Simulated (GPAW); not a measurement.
# X-ray absorption near the Ag L₃ edge of AgB₂ beside the emission into the same level

AgB₂, hexagonal, space group P6/mmm (No. 191), with a = 3.000 Å and c = 3.240 Å. Nearest to the absorbing atom are 12 B at 2.37 Å. GPAW gave the spectrum, with PBE and dipole transitions into the empty bands. The core level stays filled, so the final states are those of the ground state. Each line is drawn as a Gaussian of 2.4 eV full width that widens to 3.5 eV at 25 eV.

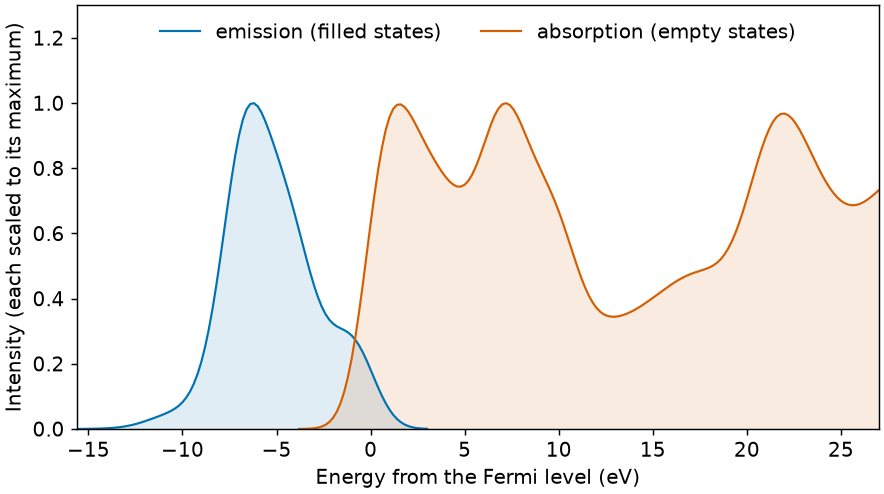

The emission is strongest 6.3 eV below the Fermi level, the absorption 7.2 eV above it. There is no gap on the mesh used, so the filled and empty parts meet. Both parts show the d and s character at the Ag atom: emission that of the filled bands, absorption that of the empty ones. Such bands belong to the neighbours as well. The L₂ edge, which follows at higher energy, isn't included. The missing core hole would change the absorption, in the first few eV most of all.

Unless a measurement is named, the values are calculated.

Measured cost of the runs behind these results (GPAW, PBE, AgB2, 3 atoms, cutoff 430 eV), all on 4 MPI ranks of Arm Neoverse V2, shared host:

| run | k-mesh | spectrum's k-mesh | empty bands | wall time |
| --- | --- | --- | --- | --- |
| SCF | 9×9×8 | – | – | 5.6 s |
| core-level spectrum | 13×13×10 | 10×10×8 | 18 | 13 s |
